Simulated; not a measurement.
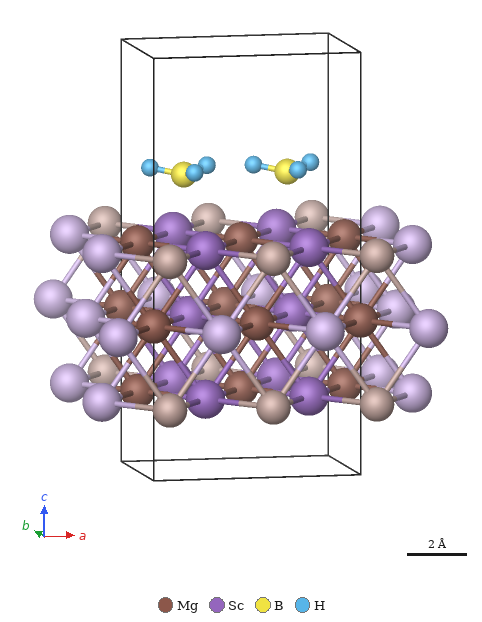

Fig. 1: The starting structure (ball-and-stick view of the 2 × 1 repeat of the cell, with the vacuum cut short, seen slightly off an axis; neighbours outside the cell are drawn fainter). An atom can appear more than once, as a periodic image.

**Geometry relaxation of Mg₃Sc₃BH₃ (part 1 of 3)**

System: Mg₃Sc₃BH₃ (slab, 10 atoms in the cell).
Method: DFT PBE+D3(BJ), scalar-relativistic, plane waves, PAW, no spin polarisation.

The structure derives from a Materials Project entry. The input holds or restrains some coordinates. Forces given for the steps count only the free coordinates. It belongs to a series of runs on one base structure; here: BH3 at a hollow Sc-Mg-Mg site, atoms relaxed.

**Output**
```
Engine: dft, aarch64-unknown-linux-gnu
Pseudopotentials: kind: paw
Pseudopotential: Mg, paw, valence charge 10, recommended cutoff 420 eV (normal), Mg.paw
Pseudopotential: Sc, paw, valence charge 11, recommended cutoff 420 eV (normal), Sc.paw
Pseudopotential: B, paw, valence charge 3, recommended cutoff 420 eV (normal), B.paw
Pseudopotential: H, paw, valence charge 1, recommended cutoff 420 eV (normal), H.paw
Functional definition: PBE
  parameter kappa = 0.804
  parameter beta = 0.06672455060314922
  exchange = pbe_x(kappa = kappa, mu = beta*pi^2/3)
  correlation = pbe_c(beta = beta)
Crystal: 10 atoms, lattice volume = 447.293 Å³
Basis set: ecut = 420 eV, 8733 PW (Γ), exchange–correlation on 50×72×360 points (8 copies of the dense FFT grid, shifted against one another)
Bands: 45, of which v1, the nominal top of the filled ones, is band 35 counted from 1 (34 counted from 0)
Symmetry: 1 space group operations
Space group: P1 (ITA 1), of the structure as read, at distance tolerance 7.6e-5 Å
k-points: 18 of 35 (time reversal used)
Non-local potential: Mg, projectors of the file, l = 0: 3, l = 1: 2, l = 2: 1
Non-local potential: Sc, projectors of the file, l = 0: 3, l = 1: 2, l = 2: 3, l = 3: 1
Non-local potential: B, projectors of the file, l = 0: 2, l = 1: 2, l = 2: 1
Non-local potential: H, projectors of the file, l = 0: 2, l = 1: 1
PAW form: soft (Blöchl's): semilocal exchange-correlation on the pseudo side does not see the compensation charge
PAW one-centre angular grid: Mg, 110 points (default); XC on 64 Gauss nodes
PAW one-centre angular grid: Sc, 590 points (default); XC on 64 Gauss nodes
PAW one-centre angular grid: B, 110 points (default); XC on 64 Gauss nodes
PAW one-centre angular grid: H, 110 points (default); XC on 64 Gauss nodes
Initial density: superposition of atomic densities (neutral atoms: chi_scale 0, normalization atom), corrected by the library's trained network
Initial wavefunctions: pseudopotential atomic-orbital guess
Functional: x = pbe(κ = 0.804, μ = 0.2195149727645171), c = pbe(β = 0.06672455060314922)
SCF iter   1: F=—  HF=-12381.839947 eV  |F-HF|=—  |Δ(HF+E_count)|=         —  Δρ=4.32e-3  dr2=3.75e-1  ethr=1.77e-3  p=-0.096 e·Å  D=-3.87e-2 V/Å  ΔV_dip=0.95 eV  dr2_dipole=7.88e-5  V_vac-E_F(+/−)=4.57/3.62 eV  ⟨swp⟩=10.2  Hψ=3899  notcnv=0
efield: sawtooth ramp at fractional position 0.9800 (placed from the atoms, in the widest stretch of the axis that holds none; the zero of the levels goes with the place), width 0.0400; the density the first Hamiltonian is built on has a dipole p = -0.096 e·Å; the dipole correction subtracts the counter field D = -3.87e-2 V/Å, which shifts the + side's vacuum level by +0.95 eV against the − side's; the planar-averaged density in the ramp window peaks in size at 9.5e-6 e/Å³
preconditioner: auto → LDOS  [metal: Δε(μ)=0.060 eV  Ē_g=3.939 eV  σ=0.100 eV  W_gap=0.33  n_scr=54 (ndim 8)  ℏωp=8.0 eV  f_vac=0.557  D(μ)=6.02/eV (n_scr^D=26)  β→1.0]
SCF iter   2: F=—  HF=-12381.835545 eV  |F-HF|=—  |Δ(HF+E_count)|=   4.40e-3  Δρ=3.36e-3  dr2=2.62e-1  ethr=5.43e-4  p=-0.155 e·Å  D=-6.27e-2 V/Å  ΔV_dip=1.53 eV  dr2_dipole=2.10e-2  V_vac-E_F(+/−)=5.22/3.69 eV  ⟨swp⟩=2.0  Hψ=1224  notcnv=0  defer=48
SCF iter   3: F=—  HF=-12381.819755 eV  |F-HF|=—  |Δ(HF+E_count)|=   1.58e-2  Δρ=8.66e-4  dr2=1.45e-2  ethr=3.80e-4  p=-0.137 e·Å  D=-5.56e-2 V/Å  ΔV_dip=1.36 eV  dr2_dipole=2.36e-3  V_vac-E_F(+/−)=5.04/3.68 eV  ⟨swp⟩=2.1  Hψ=960  notcnv=0  defer=48
SCF iter   4: F=—  HF=-12381.819065 eV  |F-HF|=—  |Δ(HF+E_count)|=   6.90e-4  Δρ=2.88e-4  dr2=9.02e-4  ethr=2.10e-5  p=-0.136 e·Å  D=-5.50e-2 V/Å  ΔV_dip=1.34 eV  dr2_dipole=1.01e-4  V_vac-E_F(+/−)=5.04/3.69 eV  ⟨swp⟩=1.9  Hψ=1200  notcnv=0  defer=41
SCF iter   5: F=—  HF=-12381.819022 eV  |F-HF|=—  |Δ(HF+E_count)|=   4.24e-5  Δρ=7.73e-5  dr2=4.55e-5  ethr=1.31e-6  p=-0.137 e·Å  D=-5.54e-2 V/Å  ΔV_dip=1.36 eV  dr2_dipole=2.59e-8  V_vac-E_F(+/−)=5.05/3.70 eV  ⟨swp⟩=2.0  Hψ=859  notcnv=0  defer=41
SCF iter   6: F=-12381.819035 eV  HF=-12381.819039 eV  |F-HF|=3.81e-6  |Δ(HF+E_count)|=   1.70e-5  Δρ=2.41e-5  dr2=6.22e-6  ethr=5.80e-8  p=-0.137 e·Å  D=-5.55e-2 V/Å  ΔV_dip=1.36 eV  dr2_dipole=5.01e-7  V_vac-E_F(+/−)=5.05/3.70 eV  ⟨swp⟩=12.2  Hψ=3628  notcnv=0
SCF 1 converged in 6 iterations: F = -12381.819035 eV  dr2 = 6.22e-6
  greatest PAW one-centre occupation: 1.000 electrons in one spin orbital (limit 2), on the Mg atom at site 2 (counted from 0), in its partial waves of l = 0
relax step   1: F+E_penalty+E_count = -12381.81903528 eV  Δ(F+E_penalty+E_count) = +0.000e0 eV  max|allowed force component| = 1.169e0 eV/Å  Δτ_max = 0.0000 Å  (6 SCF iters, dr2 threshold 4.00e-5 eV, accepted)
Initial density: handed on by an earlier stage of this run
Initial wavefunctions: those handed on with the density
iter 1 solved again at ethr=1.40e-3 eV; its pass at ethr=3.10e-3 eV (dr2=9.67e-1 eV) is discarded
SCF iter   1: F=—  HF=-12382.444817 eV  |F-HF|=—  |Δ(HF+E_count)|=         —  Δρ=1.15e-2  dr2=9.90e-1  ethr=1.40e-3  p=-0.137 e·Å  D=-5.55e-2 V/Å  ΔV_dip=1.36 eV  dr2_dipole=4.12e-2  V_vac-E_F(+/−)=5.04/3.69 eV  ⟨swp⟩=1.0  Hψ=2806  notcnv=0  defer=5
efield: sawtooth ramp at fractional position 0.9800 (handed on by an earlier solve), width 0.0400; the density the first Hamiltonian is built on has a dipole p = -0.137 e·Å; the dipole correction subtracts the counter field D = -5.55e-2 V/Å, which shifts the + side's vacuum level by +1.36 eV against the − side's; the planar-averaged density in the ramp window peaks in size at 8.1e-7 e/Å³
preconditioner: auto → LDOS  [metal: Δε(μ)=0.066 eV  Ē_g=3.985 eV  σ=0.100 eV  W_gap=0.36  n_scr=54 (ndim 8)  ℏωp=8.0 eV  f_vac=0.565  D(μ)=6.01/eV (n_scr^D=26)  β→1.0]
SCF iter   2: F=—  HF=-12382.381926 eV  |F-HF|=—  |Δ(HF+E_count)|=   6.29e-2  Δρ=6.55e-3  dr2=6.77e-1  ethr=1.40e-3  p=-0.073 e·Å  D=-2.93e-2 V/Å  ΔV_dip=0.72 eV  dr2_dipole=3.56e-2  V_vac-E_F(+/−)=4.40/3.68 eV  ⟨swp⟩=3.2  Hψ=1298  notcnv=0  defer=5
SCF iter   3: F=—  HF=-12382.259872 eV  |F-HF|=—  |Δ(HF+E_count)|=   1.22e-1  Δρ=9.78e-4  dr2=1.02e-2  ethr=9.81e-4  p=-0.119 e·Å  D=-4.80e-2 V/Å  ΔV_dip=1.17 eV  dr2_dipole=5.74e-4  V_vac-E_F(+/−)=4.86/3.68 eV  ⟨swp⟩=2.0  Hψ=1169  notcnv=0  defer=18
SCF iter   4: F=—  HF=-12382.259239 eV  |F-HF|=—  |Δ(HF+E_count)|=   6.33e-4  Δρ=3.16e-4  dr2=1.16e-3  ethr=1.48e-5  p=-0.125 e·Å  D=-5.05e-2 V/Å  ΔV_dip=1.23 eV  dr2_dipole=9.93e-6  V_vac-E_F(+/−)=4.92/3.68 eV  ⟨swp⟩=2.0  Hψ=1095  notcnv=0  defer=36
SCF iter   5: F=-12382.259129 eV  HF=-12382.259169 eV  |F-HF|=3.98e-5  |Δ(HF+E_count)|=   7.05e-5  Δρ=7.63e-5  dr2=7.02e-5  ethr=1.24e-7  p=-0.124 e·Å  D=-5.00e-2 V/Å  ΔV_dip=1.22 eV  dr2_dipole=2.25e-7  V_vac-E_F(+/−)=4.91/3.68 eV  ⟨swp⟩=10.6  Hψ=4108  notcnv=0
SCF 2 converged in 5 iterations: F = -12382.259129 eV  dr2 = 7.02e-5
  greatest PAW one-centre occupation: 1.000 electrons in one spin orbital (limit 2), on the Mg atom at site 0 (counted from 0), in its partial waves of l = 0
relax step   2: F+E_penalty+E_count = -12382.25912886 eV  Δ(F+E_penalty+E_count) = -4.401e-1 eV  max|allowed force component| = 1.078e0 eV/Å  Δτ_max = 0.1942 Å  (5 SCF iters, dr2 threshold 8.55e-5 eV, accepted)
iter 1 solved again at ethr=1.74e-3 eV; its pass at ethr=3.10e-3 eV (dr2=1.20e0 eV) is discarded
SCF iter   1: F=—  HF=-12382.735236 eV  |F-HF|=—  |Δ(HF+E_count)|=         —  Δρ=1.04e-2  dr2=1.23e0  ethr=1.74e-3  p=-0.124 e·Å  D=-5.00e-2 V/Å  ΔV_dip=1.22 eV  dr2_dipole=9.74e-2  V_vac-E_F(+/−)=4.90/3.68 eV  ⟨swp⟩=1.0  Hψ=2768  notcnv=0  defer=15
efield: sawtooth ramp at fractional position 0.9800 (handed on by an earlier solve), width 0.0400; the density the first Hamiltonian is built on has a dipole p = -0.124 e·Å; the dipole correction subtracts the counter field D = -5.00e-2 V/Å, which shifts the + side's vacuum level by +1.22 eV against the − side's; the planar-averaged density in the ramp window peaks in size at 1.5e-6 e/Å³
preconditioner: auto → LDOS  [metal: Δε(μ)=0.071 eV  Ē_g=4.095 eV  σ=0.100 eV  W_gap=0.38  n_scr=54 (ndim 8)  ℏωp=8.0 eV  f_vac=0.567  D(μ)=6.26/eV (n_scr^D=26)  β→1.0]
SCF iter   2: F=—  HF=-12382.696024 eV  |F-HF|=—  |Δ(HF+E_count)|=   3.92e-2  Δρ=6.85e-3  dr2=6.78e-1  ethr=1.74e-3  p=-0.031 e·Å  D=-1.25e-2 V/Å  ΔV_dip=0.31 eV  dr2_dipole=1.61e-2  V_vac-E_F(+/−)=3.99/3.68 eV  ⟨swp⟩=3.2  Hψ=1447  notcnv=0  defer=15
SCF iter   3: F=—  HF=-12382.556938 eV  |F-HF|=—  |Δ(HF+E_count)|=   1.39e-1  Δρ=9.71e-4  dr2=9.17e-3  ethr=9.82e-4  p=-0.097 e·Å  D=-3.94e-2 V/Å  ΔV_dip=0.96 eV  dr2_dipole=5.65e-4  V_vac-E_F(+/−)=4.64/3.68 eV  ⟨swp⟩=2.0  Hψ=1267  notcnv=0  defer=28
SCF iter   4: F=—  HF=-12382.555874 eV  |F-HF|=—  |Δ(HF+E_count)|=   1.06e-3  Δρ=2.95e-4  dr2=8.68e-4  ethr=1.33e-5  p=-0.098 e·Å  D=-3.95e-2 V/Å  ΔV_dip=0.97 eV  dr2_dipole=2.97e-5  V_vac-E_F(+/−)=4.64/3.68 eV  ⟨swp⟩=2.1  Hψ=1124  notcnv=0  defer=29
SCF iter   5: F=-12382.555805 eV  HF=-12382.555823 eV  |F-HF|=1.78e-5  |Δ(HF+E_count)|=   5.07e-5  Δρ=7.96e-5  dr2=5.71e-5  ethr=1.05e-7  p=-0.097 e·Å  D=-3.91e-2 V/Å  ΔV_dip=0.96 eV  dr2_dipole=3.07e-6  V_vac-E_F(+/−)=4.63/3.68 eV  ⟨swp⟩=10.9  Hψ=4007  notcnv=0
SCF 3 converged in 5 iterations: F = -12382.555805 eV  dr2 = 5.71e-5
relax step   3: F+E_penalty+E_count = -12382.55580541 eV  Δ(F+E_penalty+E_count) = -2.967e-1 eV  max|allowed force component| = 1.176e0 eV/Å  Δτ_max = 0.1948 Å  (5 SCF iters, dr2 threshold 7.26e-5 eV, accepted)
iter 1 solved again at ethr=7.63e-4 eV; its pass at ethr=3.10e-3 eV (dr2=5.26e-1 eV) is discarded
SCF iter   1: F=—  HF=-12382.816856 eV  |F-HF|=—  |Δ(HF+E_count)|=         —  Δρ=8.33e-3  dr2=5.36e-1  ethr=7.63e-4  p=-0.097 e·Å  D=-3.91e-2 V/Å  ΔV_dip=0.96 eV  dr2_dipole=3.35e-2  V_vac-E_F(+/−)=4.64/3.69 eV  ⟨swp⟩=1.0  Hψ=2685  notcnv=0  defer=28
efield: sawtooth ramp at fractional position 0.9800 (handed on by an earlier solve), width 0.0400; the density the first Hamiltonian is built on has a dipole p = -0.097 e·Å; the dipole correction subtracts the counter field D = -3.91e-2 V/Å, which shifts the + side's vacuum level by +0.96 eV against the − side's; the planar-averaged density in the ramp window peaks in size at 1.0e-6 e/Å³
preconditioner: auto → LDOS  [metal: Δε(μ)=0.070 eV  Ē_g=4.194 eV  σ=0.100 eV  W_gap=0.37  n_scr=54 (ndim 8)  ℏωp=8.0 eV  f_vac=0.571  D(μ)=6.77/eV (n_scr^D=30)  β→1.0]
SCF iter   2: F=—  HF=-12382.779414 eV  |F-HF|=—  |Δ(HF+E_count)|=   3.74e-2  Δρ=3.57e-3  dr2=1.74e-1  ethr=7.63e-4  p=-0.028 e·Å  D=-1.15e-2 V/Å  ΔV_dip=0.28 eV  dr2_dipole=9.51e-4  V_vac-E_F(+/−)=3.97/3.69 eV  ⟨swp⟩=3.0  Hψ=1168  notcnv=0  defer=28
SCF iter   3: F=—  HF=-12382.740436 eV  |F-HF|=—  |Δ(HF+E_count)|=   3.90e-2  Δρ=7.61e-4  dr2=8.29e-3  ethr=2.52e-4  p=-0.075 e·Å  D=-3.02e-2 V/Å  ΔV_dip=0.74 eV  dr2_dipole=9.68e-4  V_vac-E_F(+/−)=4.42/3.69 eV  ⟨swp⟩=2.1  Hψ=1187  notcnv=0  defer=28
SCF iter   4: F=—  HF=-12382.739573 eV  |F-HF|=—  |Δ(HF+E_count)|=   8.63e-4  Δρ=1.85e-4  dr2=4.55e-4  ethr=1.20e-5  p=-0.072 e·Å  D=-2.92e-2 V/Å  ΔV_dip=0.71 eV  dr2_dipole=4.24e-5  V_vac-E_F(+/−)=4.40/3.69 eV  ⟨swp⟩=2.0  Hψ=971  notcnv=0  defer=28
SCF iter   5: F=-12382.739505 eV  HF=-12382.739538 eV  |F-HF|=3.27e-5  |Δ(HF+E_count)|=   3.53e-5  Δρ=5.56e-5  dr2=4.05e-5  ethr=1.45e-7  p=-0.072 e·Å  D=-2.90e-2 V/Å  ΔV_dip=0.71 eV  dr2_dipole=8.36e-6  V_vac-E_F(+/−)=4.39/3.68 eV  ⟨swp⟩=10.4  Hψ=3900  notcnv=0
SCF 4 converged in 5 iterations: F = -12382.739505 eV  dr2 = 4.05e-5
relax step   4: F+E_penalty+E_count = -12382.73950546 eV  Δ(F+E_penalty+E_count) = -1.837e-1 eV  max|allowed force component| = 4.545e-1 eV/Å  Δτ_max = 0.1949 Å  (5 SCF iters, dr2 threshold 1.00e-4 eV, accepted)
iter 1 solved again at ethr=4.94e-4 eV; its pass at ethr=3.10e-3 eV (dr2=3.41e-1 eV) is discarded
SCF iter   1: F=—  HF=-12382.904241 eV  |F-HF|=—  |Δ(HF+E_count)|=         —  Δρ=7.73e-3  dr2=3.51e-1  ethr=4.94e-4  p=-0.072 e·Å  D=-2.90e-2 V/Å  ΔV_dip=0.71 eV  dr2_dipole=1.05e-2  V_vac-E_F(+/−)=4.43/3.72 eV  ⟨swp⟩=1.2  Hψ=2807  notcnv=0  defer=8
efield: sawtooth ramp at fractional position 0.9800 (handed on by an earlier solve), width 0.0400; the density the first Hamiltonian is built on has a dipole p = -0.072 e·Å; the dipole correction subtracts the counter field D = -2.90e-2 V/Å, which shifts the + side's vacuum level by +0.71 eV against the − side's; the planar-averaged density in the ramp window peaks in size at 5.7e-7 e/Å³
preconditioner: auto → LDOS  [metal: Δε(μ)=0.054 eV  Ē_g=4.297 eV  σ=0.100 eV  W_gap=0.29  n_scr=54 (ndim 8)  ℏωp=8.0 eV  f_vac=0.576  D(μ)=6.65/eV (n_scr^D=30)  β→1.0]
SCF iter   2: F=—  HF=-12382.880709 eV  |F-HF|=—  |Δ(HF+E_count)|=   2.35e-2  Δρ=3.26e-3  dr2=1.62e-1  ethr=4.94e-4  p=-0.028 e·Å  D=-1.12e-2 V/Å  ΔV_dip=0.27 eV  dr2_dipole=2.43e-3  V_vac-E_F(+/−)=3.95/3.68 eV  ⟨swp⟩=3.0  Hψ=1140  notcnv=0  defer=8
SCF iter   3: F=—  HF=-12382.850268 eV  |F-HF|=—  |Δ(HF+E_count)|=   3.04e-2  Δρ=6.87e-4  dr2=4.16e-3  ethr=2.35e-4  p=-0.066 e·Å  D=-2.66e-2 V/Å  ΔV_dip=0.65 eV  dr2_dipole=2.44e-4  V_vac-E_F(+/−)=4.33/3.68 eV  ⟨swp⟩=2.0  Hψ=1121  notcnv=0  defer=14
SCF iter   4: F=—  HF=-12382.849704 eV  |F-HF|=—  |Δ(HF+E_count)|=   5.64e-4  Δρ=1.71e-4  dr2=2.01e-4  ethr=6.02e-6  p=-0.065 e·Å  D=-2.62e-2 V/Å  ΔV_dip=0.64 eV  dr2_dipole=5.10e-6  V_vac-E_F(+/−)=4.31/3.67 eV  ⟨swp⟩=2.1  Hψ=1136  notcnv=0  defer=24
SCF iter   5: F=-12382.849691 eV  HF=-12382.849692 eV  |F-HF|=8.21e-7  |Δ(HF+E_count)|=   1.27e-5  Δρ=4.79e-5  dr2=1.61e-5  ethr=4.47e-8  p=-0.065 e·Å  D=-2.63e-2 V/Å  ΔV_dip=0.64 eV  dr2_dipole=1.55e-6  V_vac-E_F(+/−)=4.31/3.67 eV  ⟨swp⟩=9.9  Hψ=3882  notcnv=0
SCF 5 converged in 5 iterations: F = -12382.849691 eV  dr2 = 1.61e-5
relax step   5: F+E_penalty+E_count = -12382.84969079 eV  Δ(F+E_penalty+E_count) = -1.102e-1 eV  max|allowed force component| = 2.598e-1 eV/Å  Δτ_max = 0.1966 Å  (5 SCF iters, dr2 threshold 3.09e-5 eV, accepted)
iter 1 solved again at ethr=4.93e-4 eV; its pass at ethr=3.10e-3 eV (dr2=3.40e-1 eV) is discarded
```

Timing: the PBE+D3(BJ) relaxation behind this (10 atoms in its input) took 4.9 min of wall time on one thread of Arm Neoverse V2, with a peak memory of 0.7 GiB. Launch command: `dft run input.yaml --threads 1 --pin off --max-ram 2211MiB --backend cpu --events-out ev --progress --plain --runs-dir out`. The host was shared with other jobs. The program was a development build.
